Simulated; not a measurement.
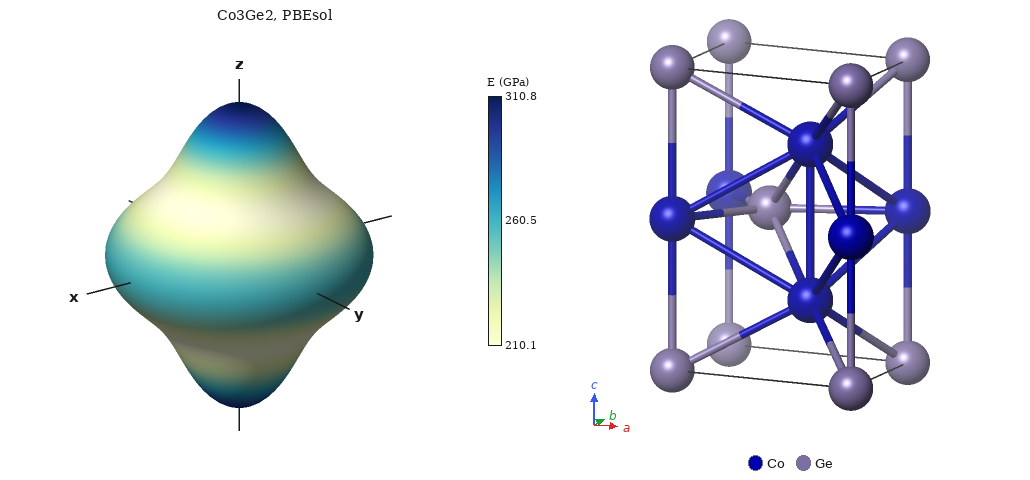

Plotted: Young's modulus as a surface whose radius and colour give its value in each direction for Co₃Ge₂, space group P-6m2 (No. 187). The cell is drawn beside the plot.

Structure:
```yaml
crystal:
  lattice:
    - [3.87138, 0.00000, 0.00000]
    - [-1.93569, 3.35271, 0.00000]
    - [0.00000, 0.00000, 4.80153]
  atoms:
    - { symbol: Co, position: [0.66667, 0.33333, 0.24283] }
    - { symbol: Co, position: [0.66667, 0.33333, 0.75717] }
    - { symbol: Co, position: [0.00000, 0.00000, 0.50000] }
    - { symbol: Ge, position: [0.00000, 0.00000, 0.00000] }
    - { symbol: Ge, position: [0.33333, 0.66667, 0.50000] }
```

Computed with an electronic-structure code: elastic stress-strain coefficients at zero temperature from small strains of the given cell, Voigt order xx yy zz yz xz xy, Cartesian axes of the cell vectors; plane waves with PAW datasets, Γ-centred k mesh. Level: PBEsol, collinear spin. The state reached is ferromagnetic.

- wave cutoff: 420 eV
- k mesh: 12×12×8
- occupations: Gaussian
- smearing width: 0.2 eV
- ions: clamped
- strain amplitude: 0.005

**How anisotropic is Young's modulus?**

Over all directions E runs from 210 to 311 GPa, a ratio of 1.48.

**What is E along the Cartesian axes and along their diagonal?**

E is 259 GPa along x, 259 GPa along y and 311 GPa along z, and 212 GPa along the body diagonal x + y + z.

Keep in mind: metal sensitive to the k mesh.

The computed values:

Stiffness matrix C (GPa), Voigt order:
```json
{"": "xx", "xx": "320.9", "yy": "125.3", "zz": "106.2", "yz": "0.0", "xz": "0.0", "xy": "0.0"}
{"": "yy", "xx": "125.3", "yy": "320.9", "zz": "106.2", "yz": "0.0", "xz": "0.0", "xy": "0.0"}
{"": "zz", "xx": "106.2", "yy": "106.2", "zz": "361.4", "yz": "0.0", "xz": "0.0", "xy": "0.0"}
{"": "yz", "xx": "0.0", "yy": "0.0", "zz": "0.0", "yz": "74.6", "xz": "0.0", "xy": "0.0"}
{"": "xz", "xx": "0.0", "yy": "0.0", "zz": "0.0", "yz": "0.0", "xz": "74.6", "xy": "0.0"}
{"": "xy", "xx": "0.0", "yy": "0.0", "zz": "0.0", "yz": "0.0", "xz": "0.0", "xy": "97.8"}
```

The PBEsol elastic-constant run behind this (5 atoms in its input) took 10 min (wall time) on 2 threads of virtual AMD Turin (Zen 5), with a peak memory of 1.7 GiB. Command: `dft run input.yaml --threads 2 --pin off --max-ram 6144MiB --backend cpu --events-out ev --progress --plain --runs-dir out`. The host was shared, so the time is rough. The program was a development build.
